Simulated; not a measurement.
# CHBGe (singlet): PBE, r2SCAN, PBE0, B3LYP, wB97M-V, B2PLYP over vertical spin and charge gaps and displaced geometries, cc-pVDZ

How well do these functionals follow the top wave-function level for CHBGe (singlet) over vertical spin and charge gaps and displaced geometries?

Program: an electronic-structure code, Gaussian basis. Level of theory: cc-pVDZ, all electrons in the functionals, frozen cores in the correlation of double hybrids and RPA. These are calculated values, not measurements.

The runs, in order: PBE, r2SCAN, PBE0, B3LYP, wB97M-V, B2PLYP, at charge 0, singlet; charge 0, triplet; charge 1, doublet; displaced geometry v1; displaced geometry v2.

15 further runs of the same task are left out: 6 that didn't finish, 9 set aside as unsound or not needed. Runs told in other sessions of the task aren't counted.

## Step 1: The system

The geometry is a PBE0/def2-TZVP stationary point (not a proven minimum). No spin-orbit coupling is included. The filled d shell of Ge may be among the frozen orbitals whatever the setting's name suggests.

4 atoms, charge 0, spin multiplicity 1.

Atoms are counted from 1 here; the program's logs count them from 0.

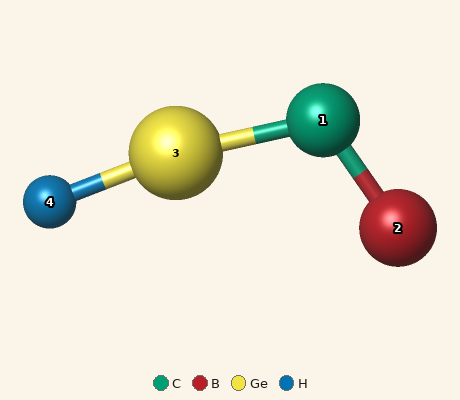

The geometry (carbon teal, boron red, germanium yellow, hydrogen blue); atoms are numbered from 1 in the order of the file.

No dispersion term is added; wB97M-V holds VV10 nonlocal correlation. B3LYP takes the VWN-RPA correlation.

The geometry shown and the zero of energy belong to the point charge 0, singlet. The yardstick, UCCSD(T), and other wave-function levels (R restricted, U unrestricted, valence and pair active spaces) come from earlier runs.

## Step 2: PBE, charge 0, singlet

File in.yaml:

```yaml
crystal:
  periodic: [false, false, false]
  atoms:
    - {symbol: C, position_ang: [0.000000, -0.581256, 1.120016]}
    - {symbol: B, position_ang: [0.000000, 0.510830, 2.119260]}
    - {symbol: Ge, position_ang: [0.000000, 0.009671, -0.475467]}
    - {symbol: H, position_ang: [0.000000, 0.750227, -1.811225]}
basis:
  gaussian: {orbitals: cc-pVDZ}
magnetization: {spin_polarized: true, initial_magnetization: 0}
hamiltonian: {xc: {name: PBE}}
output: {orbitals: {seedname: orbitals}}
```

Command:

```sh
dft run in.yaml --threads 1 --pin off --events-out ev --progress --plain --max-ram 2393MiB
```

Log, cut to the lines that bear on the results:

```text
Functional definition: PBE
  name "PBE"
  cite "Perdew, Burke & Ernzerhof, Phys. Rev. Lett. 77, 3865 (1996) doi:10.1103/PhysRevLett.77.3865"
  parent pbe
[...]
767 factors; their error is unknown
[...]
mean field -58229.56725355 eV, -2139.8971271495 hartree, gradient 1.5e-5 eV, S^2 0.000000; 8 other end points of the search recorded, 0 dependent functions left out
reference -58229.56728260 eV, -2139.8971282172 hartree; 22, 22 occupied and 38, 38 virtual orbitals, 767 factors
Total energy: -58229.56728260 eV, -2139.8971282172 hartree
```

Run time: 11 s. Hardware: 1 thread of Arm Neoverse V1, shared host.

From the report: ⟨S²⟩ of the determinant 0.000 (pure singlet: 0.00).

## Step 3: PBE, charge 0, triplet

in.yaml, as its differences from that of step 2:

```diff
@@ -9,3 +9,3 @@
   gaussian: {orbitals: cc-pVDZ}
-magnetization: {spin_polarized: true, initial_magnetization: 0}
+magnetization: {spin_polarized: true, initial_magnetization: 2}
 hamiltonian: {xc: {name: PBE}}
```

Launched as before.

Log, cut to the lines that bear on the results:

```text
Functional definition: PBE
  name "PBE"
  cite "Perdew, Burke & Ernzerhof, Phys. Rev. Lett. 77, 3865 (1996) doi:10.1103/PhysRevLett.77.3865"
  parent pbe
[...]
767 factors; their error is unknown
[...]
mean field -58228.43430893 eV, -2139.8554922030 hartree, gradient 2.1e-6 eV, S^2 2.029955; 13 other end points of the search recorded, 0 dependent functions left out
reference -58228.43434043 eV, -2139.8554933603 hartree; 23, 21 occupied and 37, 39 virtual orbitals, 767 factors
Total energy: -58228.43434043 eV, -2139.8554933603 hartree
```

It took 34 s on 1 thread of Arm Neoverse V1, shared host.

From the report: ⟨S²⟩ of the determinant 2.030 (pure triplet: 2.00).

From charge 0, singlet: +1.133 eV.

## Step 4: PBE, charge 1, doublet

in.yaml, as its differences from that of step 3:

```diff
@@ -9,3 +9,4 @@
   gaussian: {orbitals: cc-pVDZ}
-magnetization: {spin_polarized: true, initial_magnetization: 2}
+total_charge: 1
+magnetization: {spin_polarized: true, initial_magnetization: 1}
 hamiltonian: {xc: {name: PBE}}
```

Same command.

Log, cut to the lines that bear on the results:

```text
Functional definition: PBE
  name "PBE"
  cite "Perdew, Burke & Ernzerhof, Phys. Rev. Lett. 77, 3865 (1996) doi:10.1103/PhysRevLett.77.3865"
  parent pbe
[...]
767 factors; their error is unknown
[...]
mean field -58221.87793982 eV, -2139.6145500823 hartree, gradient 4.6e-5 eV, S^2 0.764857; 0 other end points of the search recorded, 0 dependent functions left out
reference -58221.87797187 eV, -2139.6145512601 hartree; 22, 21 occupied and 38, 39 virtual orbitals, 767 factors
Total energy: -58221.87797187 eV, -2139.6145512601 hartree
```

Wall time 2 s (1 thread of Arm Neoverse V1, shared host).

From the report: ⟨S²⟩ of the determinant 0.765 (pure doublet: 0.75).

From charge 0, singlet: +7.689 eV.

## Step 5: PBE, displaced geometry v1

File in.yaml:

```yaml
crystal:
  periodic: [false, false, false]
  atoms:
    - {symbol: C, position_ang: [-0.034814, -0.611746, 1.162002]}
    - {symbol: B, position_ang: [-0.035647, 0.464198, 2.150093]}
    - {symbol: Ge, position_ang: [0.012317, 0.022349, -0.487248]}
    - {symbol: H, position_ang: [-0.090460, 0.700090, -1.793203]}
basis:
  gaussian: {orbitals: cc-pVDZ}
magnetization: {spin_polarized: true, initial_magnetization: 0}
hamiltonian: {xc: {name: PBE}}
output: {orbitals: {seedname: orbitals}}
```

The command is unchanged.

Log, cut to the lines that bear on the results:

```text
Functional definition: PBE
  name "PBE"
  cite "Perdew, Burke & Ernzerhof, Phys. Rev. Lett. 77, 3865 (1996) doi:10.1103/PhysRevLett.77.3865"
  parent pbe
[...]
767 factors; their error is unknown
[...]
mean field -58229.48778984 eV, -2139.8942069121 hartree, gradient 8.7e-6 eV, S^2 0.000000; 6 other end points of the search recorded, 0 dependent functions left out
reference -58229.48781886 eV, -2139.8942079787 hartree; 22, 22 occupied and 38, 38 virtual orbitals, 767 factors
Total energy: -58229.48781886 eV, -2139.8942079787 hartree
```

It took 6.5 s on 1 thread of Arm Neoverse V1, shared host.

From the report: ⟨S²⟩ of the determinant 0.000 (pure singlet: 0.00).

From charge 0, singlet: +0.079 eV.

## Step 6: PBE, displaced geometry v2

File in.yaml:

```yaml
crystal:
  periodic: [false, false, false]
  atoms:
    - {symbol: C, position_ang: [0.084984, -0.563256, 1.115921]}
    - {symbol: B, position_ang: [-0.079890, 0.537204, 2.126759]}
    - {symbol: Ge, position_ang: [-0.003270, 0.003621, -0.476149]}
    - {symbol: H, position_ang: [0.079839, 0.688907, -1.793693]}
basis:
  gaussian: {orbitals: cc-pVDZ}
magnetization: {spin_polarized: true, initial_magnetization: 0}
hamiltonian: {xc: {name: PBE}}
output: {orbitals: {seedname: orbitals}}
```

The command is unchanged.

Log, cut to the lines that bear on the results:

```text
Functional definition: PBE
  name "PBE"
  cite "Perdew, Burke & Ernzerhof, Phys. Rev. Lett. 77, 3865 (1996) doi:10.1103/PhysRevLett.77.3865"
  parent pbe
[...]
767 factors; their error is unknown
[...]
mean field -58229.51785921 eV, -2139.8953119413 hartree, gradient 1.6e-6 eV, S^2 0.000000; 7 other end points of the search recorded, 0 dependent functions left out
reference -58229.51788819 eV, -2139.8953130063 hartree; 22, 22 occupied and 38, 38 virtual orbitals, 767 factors
Total energy: -58229.51788819 eV, -2139.8953130063 hartree
```

It took 4.7 s on 1 thread of Arm Neoverse V1, shared host.

From the report: ⟨S²⟩ of the determinant 0.000 (pure singlet: 0.00).

From charge 0, singlet: +0.049 eV.

## Step 7: r2SCAN, charge 0, singlet

File in.yaml:

```yaml
crystal:
  periodic: [false, false, false]
  atoms:
    - {symbol: C, position_ang: [0.000000, -0.581256, 1.120016]}
    - {symbol: B, position_ang: [0.000000, 0.510830, 2.119260]}
    - {symbol: Ge, position_ang: [0.000000, 0.009671, -0.475467]}
    - {symbol: H, position_ang: [0.000000, 0.750227, -1.811225]}
basis:
  gaussian: {orbitals: cc-pVDZ}
magnetization: {spin_polarized: true, initial_magnetization: 0}
hamiltonian: {xc: {name: r2SCAN}}
output: {forces: true}
```

The command is unchanged.

Log:

```text
Functional definition: r2SCAN
  name "r2SCAN"
  cite "Furness, Kaplan, Ning, Perdew & Sun, J. Phys. Chem. Lett. 11, 8208 (2020) doi:10.1021/acs.jpclett.0c02405"
  cite "Furness, Kaplan, Ning, Perdew & Sun, J. Phys. Chem. Lett. 11, 9248 (2020) doi:10.1021/acs.jpclett.0c03077"
  parent r2scan
  parameter k0 = 0.174
  parameter k1 = 0.065
  parameter a1 = 4.9479
  exchange = r2scan_x(k0 = k0, k1 = k1, a1 = a1)
  correlation = r2scan_c
767 factors; their error is unknown
mean field evaluation 1: about -58225.1411 eV, gradient 4.6e1 eV
mean field evaluation 2: about -58111.1521 eV, gradient 1.1e2 eV
mean field evaluation 4: about -58215.3522 eV, gradient 4.0e1 eV
mean field evaluation 8: about -58239.0001 eV, gradient 2.0e-1 eV
mean field evaluation 16: about -58238.9844 eV, gradient 4.6e-4 eV
mean field evaluation 32: about -58238.9901 eV, gradient 5.6e-3 eV
mean field evaluation 64: about -58238.9901 eV, gradient 3.9e-5 eV
mean field -58238.99011597 eV, -2140.2434109566 hartree, gradient 3.8e-7 eV, S^2 0.116313; 10 other end points of the search recorded, 0 dependent functions left out
the calculation of the forces begins
reference -58238.99012572 eV, -2140.2434113150 hartree; 22, 22 occupied and 38, 38 virtual orbitals, 767 factors
Total energy: -58238.99012572 eV, -2140.2434113150 hartree
Atom 0 at     0.000000    -0.581256     1.120016 Å, force     0.000000    -0.241882     0.684063 eV/Å
Atom 1 at     0.000000     0.510830     2.119260 Å, force    -0.000000     0.190370     0.229021 eV/Å
Atom 2 at     0.000000     0.009671    -0.475467 Å, force     0.000000    -0.268815    -0.872055 eV/Å
Atom 3 at     0.000000     0.750227    -1.811225 Å, force     0.000000     0.320327    -0.041030 eV/Å
Dipole moment:    -0.000000     0.074180    -0.988357 e Å
```

Run time: 37 s. Hardware: 1 thread of Arm Neoverse V1, shared host.

From the report: ⟨S²⟩ of the determinant 0.116 (pure singlet: 0.00).

## Step 8: r2SCAN, charge 0, triplet

in.yaml, as its differences from that of step 7:

```diff
@@ -9,4 +9,3 @@
   gaussian: {orbitals: cc-pVDZ}
-magnetization: {spin_polarized: true, initial_magnetization: 0}
+magnetization: {spin_polarized: true, initial_magnetization: 2}
 hamiltonian: {xc: {name: r2SCAN}}
-output: {forces: true}
```

Launched as before.

Log, cut to the lines that bear on the results:

```text
Functional definition: r2SCAN
  name "r2SCAN"
  cite "Furness, Kaplan, Ning, Perdew & Sun, J. Phys. Chem. Lett. 11, 8208 (2020) doi:10.1021/acs.jpclett.0c02405"
  cite "Furness, Kaplan, Ning, Perdew & Sun, J. Phys. Chem. Lett. 11, 9248 (2020) doi:10.1021/acs.jpclett.0c03077"
  parent r2scan
[...]
767 factors; their error is unknown
[...]
mean field -58238.15362063 eV, -2140.2126703197 hartree, gradient 9.2e-6 eV, S^2 2.067409; 4 other end points of the search recorded, 0 dependent functions left out
reference -58238.15363117 eV, -2140.2126707073 hartree; 23, 21 occupied and 37, 39 virtual orbitals, 767 factors
Total energy: -58238.15363117 eV, -2140.2126707073 hartree
```

It took 29 s on 1 thread of Arm Neoverse V1, shared host.

From the report: ⟨S²⟩ of the determinant 2.067 (pure triplet: 2.00).

From charge 0, singlet: +0.836 eV.

## Step 9: r2SCAN, charge 1, doublet

in.yaml, as its differences from that of step 8:

```diff
@@ -9,3 +9,4 @@
   gaussian: {orbitals: cc-pVDZ}
-magnetization: {spin_polarized: true, initial_magnetization: 2}
+total_charge: 1
+magnetization: {spin_polarized: true, initial_magnetization: 1}
 hamiltonian: {xc: {name: r2SCAN}}
```

Launched as before.

Log, cut to the lines that bear on the results:

```text
Functional definition: r2SCAN
  name "r2SCAN"
  cite "Furness, Kaplan, Ning, Perdew & Sun, J. Phys. Chem. Lett. 11, 8208 (2020) doi:10.1021/acs.jpclett.0c02405"
  cite "Furness, Kaplan, Ning, Perdew & Sun, J. Phys. Chem. Lett. 11, 9248 (2020) doi:10.1021/acs.jpclett.0c03077"
  parent r2scan
[...]
767 factors; their error is unknown
[...]
mean field -58231.43527096 eV, -2139.9657755232 hartree, gradient 7.7e-5 eV, S^2 0.775296; 2 other end points of the search recorded, 0 dependent functions left out
reference -58231.43528173 eV, -2139.9657759193 hartree; 22, 21 occupied and 38, 39 virtual orbitals, 767 factors
Total energy: -58231.43528173 eV, -2139.9657759193 hartree
```

Wall time 8 s (1 thread of Arm Neoverse V1, shared host).

From the report: ⟨S²⟩ of the determinant 0.775 (pure doublet: 0.75).

From charge 0, singlet: +7.555 eV.

## Step 10: r2SCAN, displaced geometry v1

File in.yaml:

```yaml
crystal:
  periodic: [false, false, false]
  atoms:
    - {symbol: C, position_ang: [-0.034814, -0.611746, 1.162002]}
    - {symbol: B, position_ang: [-0.035647, 0.464198, 2.150093]}
    - {symbol: Ge, position_ang: [0.012317, 0.022349, -0.487248]}
    - {symbol: H, position_ang: [-0.090460, 0.700090, -1.793203]}
basis:
  gaussian: {orbitals: cc-pVDZ}
magnetization: {spin_polarized: true, initial_magnetization: 0}
hamiltonian: {xc: {name: r2SCAN}}
```

Same command.

Log, cut to the lines that bear on the results:

```text
Functional definition: r2SCAN
  name "r2SCAN"
  cite "Furness, Kaplan, Ning, Perdew & Sun, J. Phys. Chem. Lett. 11, 8208 (2020) doi:10.1021/acs.jpclett.0c02405"
  cite "Furness, Kaplan, Ning, Perdew & Sun, J. Phys. Chem. Lett. 11, 9248 (2020) doi:10.1021/acs.jpclett.0c03077"
  parent r2scan
[...]
767 factors; their error is unknown
[...]
mean field -58238.91748889 eV, -2140.2407419606 hartree, gradient 5.4e-6 eV, S^2 0.290468; 11 other end points of the search recorded, 0 dependent functions left out
reference -58238.91749881 eV, -2140.2407423251 hartree; 22, 22 occupied and 38, 38 virtual orbitals, 767 factors
Total energy: -58238.91749881 eV, -2140.2407423251 hartree
```

Run time: 27 s. Hardware: 1 thread of Arm Neoverse V1, shared host.

From the report: ⟨S²⟩ of the determinant 0.290 (pure singlet: 0.00).

From charge 0, singlet: +0.073 eV.

## Step 11: r2SCAN, displaced geometry v2

File in.yaml:

```yaml
crystal:
  periodic: [false, false, false]
  atoms:
    - {symbol: C, position_ang: [0.084984, -0.563256, 1.115921]}
    - {symbol: B, position_ang: [-0.079890, 0.537204, 2.126759]}
    - {symbol: Ge, position_ang: [-0.003270, 0.003621, -0.476149]}
    - {symbol: H, position_ang: [0.079839, 0.688907, -1.793693]}
basis:
  gaussian: {orbitals: cc-pVDZ}
magnetization: {spin_polarized: true, initial_magnetization: 0}
hamiltonian: {xc: {name: r2SCAN}}
```

Same command.

Log, cut to the lines that bear on the results:

```text
Functional definition: r2SCAN
  name "r2SCAN"
  cite "Furness, Kaplan, Ning, Perdew & Sun, J. Phys. Chem. Lett. 11, 8208 (2020) doi:10.1021/acs.jpclett.0c02405"
  cite "Furness, Kaplan, Ning, Perdew & Sun, J. Phys. Chem. Lett. 11, 9248 (2020) doi:10.1021/acs.jpclett.0c03077"
  parent r2scan
[...]
767 factors; their error is unknown
[...]
mean field -58238.95808942 eV, -2140.2422340026 hartree, gradient 1.7e-5 eV, S^2 0.132773; 10 other end points of the search recorded, 0 dependent functions left out
reference -58238.95809921 eV, -2140.2422343623 hartree; 22, 22 occupied and 38, 38 virtual orbitals, 767 factors
Total energy: -58238.95809921 eV, -2140.2422343623 hartree
```

It took 23 s on 1 thread of Arm Neoverse V1, shared host.

From the report: ⟨S²⟩ of the determinant 0.133 (pure singlet: 0.00).

From charge 0, singlet: +0.032 eV.

## Step 12: PBE0, charge 0, singlet

File in.yaml:

```yaml
crystal:
  periodic: [false, false, false]
  atoms:
    - {symbol: C, position_ang: [0.000000, -0.581256, 1.120016]}
    - {symbol: B, position_ang: [0.000000, 0.510830, 2.119260]}
    - {symbol: Ge, position_ang: [0.000000, 0.009671, -0.475467]}
    - {symbol: H, position_ang: [0.000000, 0.750227, -1.811225]}
basis:
  gaussian: {orbitals: cc-pVDZ}
magnetization: {spin_polarized: true, initial_magnetization: 0}
hamiltonian: {xc: {name: PBE0}}
output: {forces: true, orbitals: {seedname: orbitals}}
```

Launched as before.

Log, cut to the lines that bear on the results:

```text
Functional definition: PBE0
  name "PBE0"
  cite "Adamo & Barone, J. Chem. Phys. 110, 6158 (1999) doi:10.1063/1.478522"
  cite "Perdew, Burke & Ernzerhof, Phys. Rev. Lett. 77, 3865 (1996) doi:10.1103/PhysRevLett.77.3865"
  parent pbe
[...]
637 factors; integrals over basis functions are off by at most 1.0e-3 eV
[...]
Total energy: -58230.80666257 eV, -2139.9426745912 hartree
Atom 0 at     0.000000    -0.581256     1.120016 Å, force    -0.000000    -0.393951    -0.097596 eV/Å
Atom 1 at     0.000000     0.510830     2.119260 Å, force     0.000000     0.357775     0.358814 eV/Å
Atom 2 at     0.000000     0.009671    -0.475467 Å, force    -0.000000    -0.044197    -0.200362 eV/Å
Atom 3 at     0.000000     0.750227    -1.811225 Å, force     0.000000     0.080373    -0.060855 eV/Å
Dipole moment:    -0.000000     0.027066    -1.152639 e Å
```

Run time: 7 s. Hardware: 1 thread of Arm Neoverse V1, shared host.

From the report: ⟨S²⟩ of the determinant 0.000 (pure singlet: 0.00).

## Step 13: PBE0, charge 0, triplet

in.yaml, as its differences from that of step 12:

```diff
@@ -9,4 +9,4 @@
   gaussian: {orbitals: cc-pVDZ}
-magnetization: {spin_polarized: true, initial_magnetization: 0}
+magnetization: {spin_polarized: true, initial_magnetization: 2}
 hamiltonian: {xc: {name: PBE0}}
-output: {forces: true, orbitals: {seedname: orbitals}}
+output: {orbitals: {seedname: orbitals}}
```

Same command.

Log, cut to the lines that bear on the results:

```text
Functional definition: PBE0
  name "PBE0"
  cite "Adamo & Barone, J. Chem. Phys. 110, 6158 (1999) doi:10.1063/1.478522"
  cite "Perdew, Burke & Ernzerhof, Phys. Rev. Lett. 77, 3865 (1996) doi:10.1103/PhysRevLett.77.3865"
  parent pbe
[...]
637 factors; integrals over basis functions are off by at most 1.0e-3 eV
[...]
mean field -58229.89285983 eV, -2139.9090929599 hartree, gradient 3.4e-6 eV, S^2 2.011686; 5 other end points of the search recorded, 0 dependent functions left out
reference -58229.89288322 eV, -2139.9090938193 hartree; 23, 21 occupied and 37, 39 virtual orbitals, 637 factors
Total energy: -58229.89288322 eV, -2139.9090938193 hartree
```

It took 9.5 s on 1 thread of Arm Neoverse V1, shared host.

From the report: ⟨S²⟩ of the determinant 2.012 (pure triplet: 2.00).

From charge 0, singlet: +0.914 eV.

## Step 14: PBE0, charge 1, doublet

in.yaml, as its differences from that of step 13:

```diff
@@ -9,3 +9,4 @@
   gaussian: {orbitals: cc-pVDZ}
-magnetization: {spin_polarized: true, initial_magnetization: 2}
+total_charge: 1
+magnetization: {spin_polarized: true, initial_magnetization: 1}
 hamiltonian: {xc: {name: PBE0}}
```

Same command.

Log, cut to the lines that bear on the results:

```text
Functional definition: PBE0
  name "PBE0"
  cite "Adamo & Barone, J. Chem. Phys. 110, 6158 (1999) doi:10.1063/1.478522"
  cite "Perdew, Burke & Ernzerhof, Phys. Rev. Lett. 77, 3865 (1996) doi:10.1103/PhysRevLett.77.3865"
  parent pbe
[...]
637 factors; integrals over basis functions are off by at most 1.0e-3 eV
[...]
mean field -58223.29381465 eV, -2139.6665825223 hartree, gradient 8.2e-5 eV, S^2 0.766840; 0 other end points of the search recorded, 0 dependent functions left out
reference -58223.29383869 eV, -2139.6665834058 hartree; 22, 21 occupied and 38, 39 virtual orbitals, 637 factors
Total energy: -58223.29383869 eV, -2139.6665834058 hartree
```

Wall time 3 s (1 thread of Arm Neoverse V1, shared host).

From the report: ⟨S²⟩ of the determinant 0.767 (pure doublet: 0.75).

From charge 0, singlet: +7.513 eV.

The fields below are evaluated on a grid from the run's orbitals.

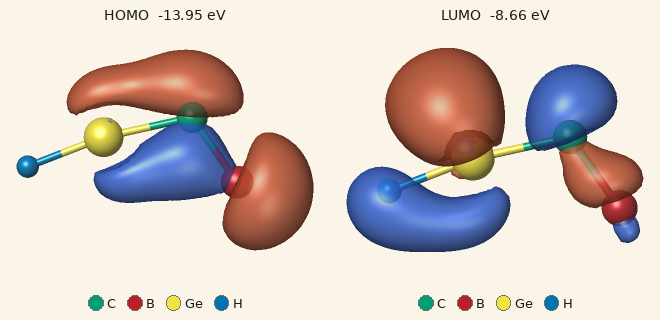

Frontier orbitals at PBE0/cc-pVDZ (alpha spin); each surface holds 70 % of the orbital's density, blue and red mark the sign.

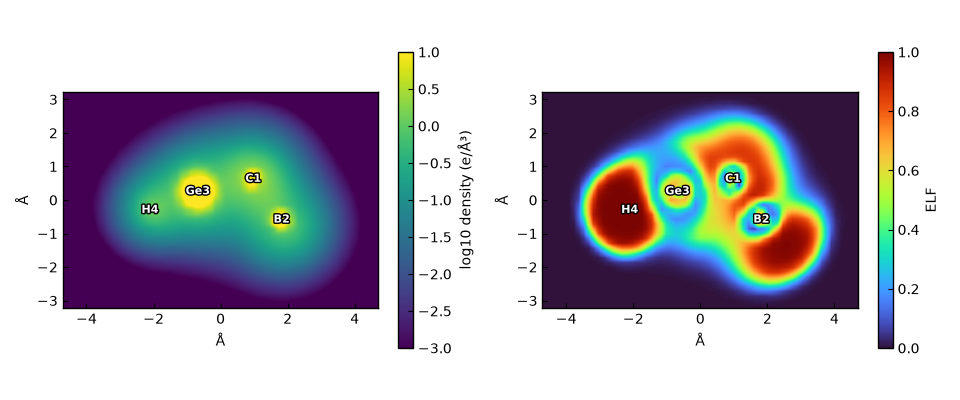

Density (left) and ELF (right) in a plane through or near 4 of the atoms.

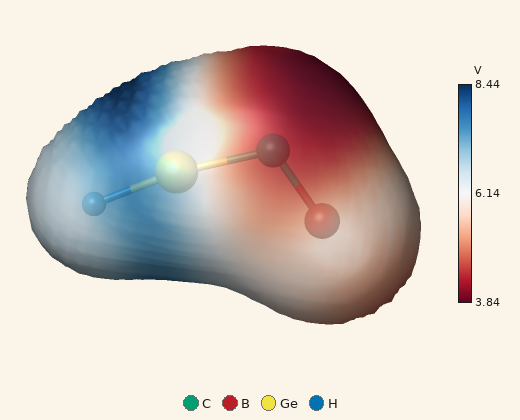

The potential that a unit positive charge feels on the 0.002 e/bohr³ surface, from 3.84 V near C1 to 8.44 V near Ge3.

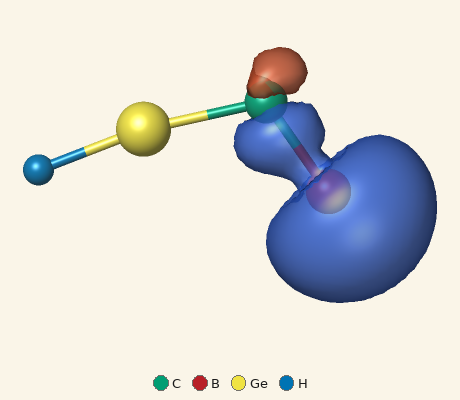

Spin density at ±0.03 e/Å³ (alpha excess blue, beta excess red).

[end of part 1 of 3]
